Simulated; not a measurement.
The input:

```
crystal:
  lattice:
    - [4.0399994571, 0.0, 0.0]
    - [-2.0199997286, 3.4987421612, 0.0]
    - [0.0, 0.0, 6.7500009966]
  atoms:
    - { symbol: Fe, position: [0.0, 0.0, 0.0], spin: 4.0 }
    - { symbol: I, position: [0.3333333333, 0.6666666667, 0.25] }
    - { symbol: I, position: [0.6666666667, 0.3333333333, 0.75] }
basis:
  ecutwfc: 420
  ecutrho_ratio: 4
kpoints:
  mp_grid: { grid: [6, 6, 4] }
hamiltonian:
  xc: pbe
  hubbard: { sites: [{ species: Fe, l: d, u_eff: 5.0 }] }
scf:
  occupations: { method: gaussian, width: 0.05 }
  lower_state_search: "off"
output:
  forces: true
  stress: true
  eigenvalues: true
  populations: true
  hubbard: { sites: [{ species: Fe, l: d }] }
magnetization:
  spin_polarized: true
checkpoint:
  read: start.run
  write: ck
  compress: false
  write_wavefunctions: false
  write_every: 100000
```

Launched with:
```bash
dft run input.yaml --threads 4 --pin off --max-ram 9216MiB --backend cpu --events-out ev --progress --plain --runs-dir out
```

How will the Fe d shell be filled?

Counting eigenvalues over 0.6 as filled, Fe has 6 filled d states (d⁶), 5 up and 1 down, high spin; the eigenvalues sum to 6.3. The small eigenvalues come from mixing with neighbours' orbitals.

Open shells can settle in several states, and this one need not be the lowest.

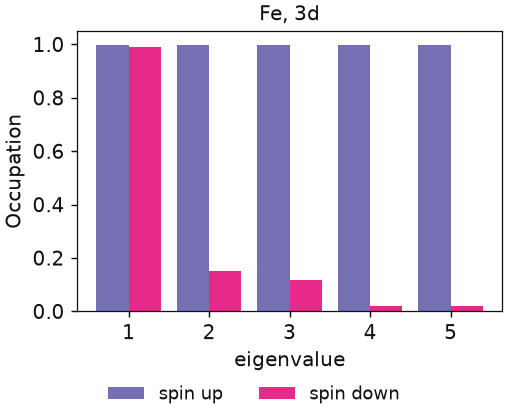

Eigenvalues of the local occupation matrix of the d shell (Löwdin-orthogonalised atomic projectors).

The PBE+U single point behind this (3 atoms in its input) took 5.4 s of wall time on 4 threads of Intel Xeon 6975P-C (Granite Rapids), with a peak memory of 0.8 GiB. The host was shared with other jobs. The program was a development build.
